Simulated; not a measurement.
# Lattice thermal conductivity of NaCl from first principles

NaCl (space group Fm3̄m, No. 225), with a = 5.464 Å. LDA force constants from the program, at the computed lattice constants; third-order terms from a 3 × 3 × 3 supercell, between atoms up to 4.9 Å apart, 19 × 19 × 19 phonon wavevectors.

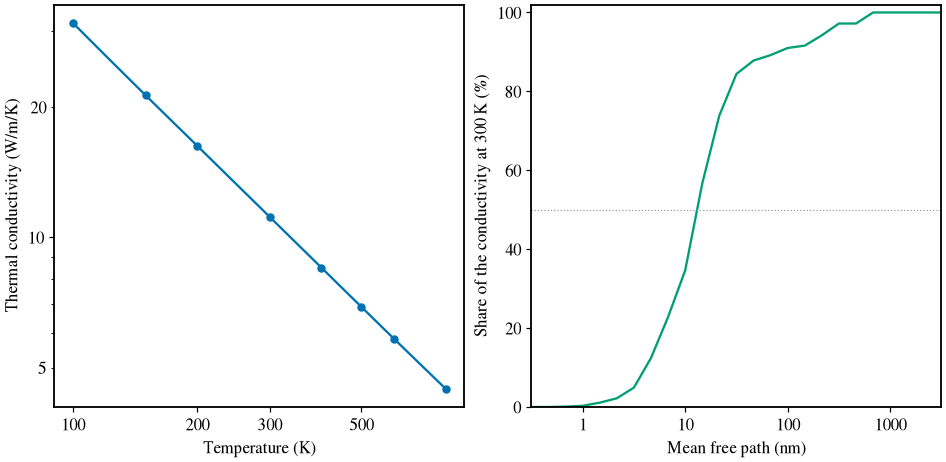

At 300 K the lattice conducts 11 W/m/K. From 300 K up the conductivity falls as T to the power −0.93, close to the 1/T that scattering between three phonons gives. In the relaxation-time approximation half of the heat at 300 K is carried by phonons with mean free paths under 13 nm. A film or grain of 10 nm would therefore conduct clearly worse than the bulk. Steps at the longest paths come from the finite mesh of wavevectors. Three-phonon scattering and scattering by natural isotopes are included, solved beyond the relaxation-time approximation. Four-phonon processes, which would lower the values, aren't included, nor are surfaces and defects, which limit real samples at low temperature.

Run time: 20 min on 8 threads of Arm Neoverse V2, shared host (finite-displacement phonons and thermal conductivity, LDA, NaCl, 2 atoms in the unit cell, k-mesh 6×6×6, cutoff 420 eV, q-mesh 6×6×6, third-order supercell 3×3×3, dense mesh 19×19×19).
